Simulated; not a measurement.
# Neighbours in Ti₆O, shell by shell

Ti₆O in the trigonal space group P3̄1c; a = 5.115 Å and c = 9.489 Å. This is the relaxed structure, by PBE.

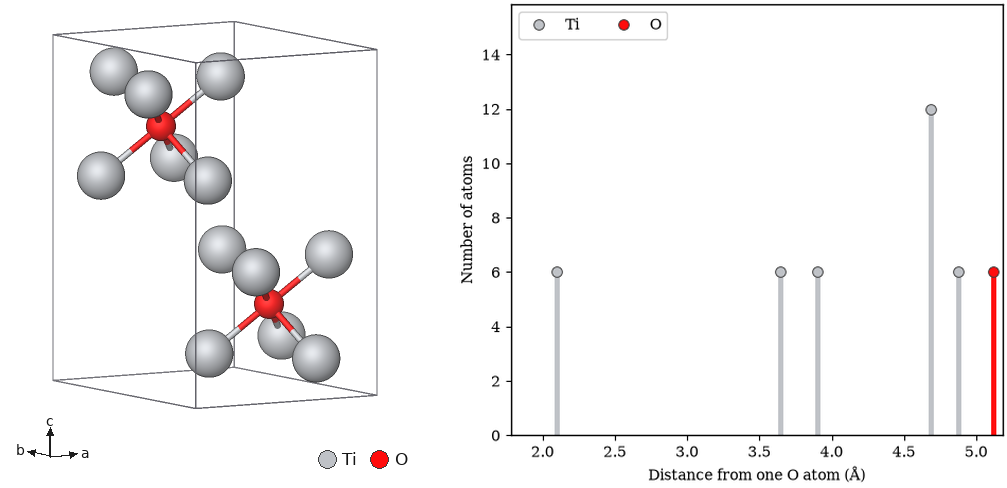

Counting outward from one O, the atoms come in shells: 6 Ti at 2.09 Å, 6 Ti at 3.65 Å, 6 Ti at 3.90 Å and 12 Ti at 4.68 Å. These are the distances at which a pair distribution function of the crystal peaks. The nearest other O atoms lie 5.12 Å away, 2.44 times as far as the first shell.

| distance (Å) | element | atoms |
| --- | --- | --- |
| 2.094 | Ti | 6 |
| 3.646 | Ti | 6 |
| 3.902 | Ti | 6 |
| 4.682 | Ti | 12 |
| 4.878 | Ti | 6 |
| 5.115 | O | 6 |

The run says nothing on whether this crystal structure is the stable one.

Cost of the run (cell relaxation, PBE, Ti6O, 14 atoms, k-mesh 9×9×4, cutoff 420 eV): 50 s of wall time on 4 threads of Arm Neoverse V2, shared host.
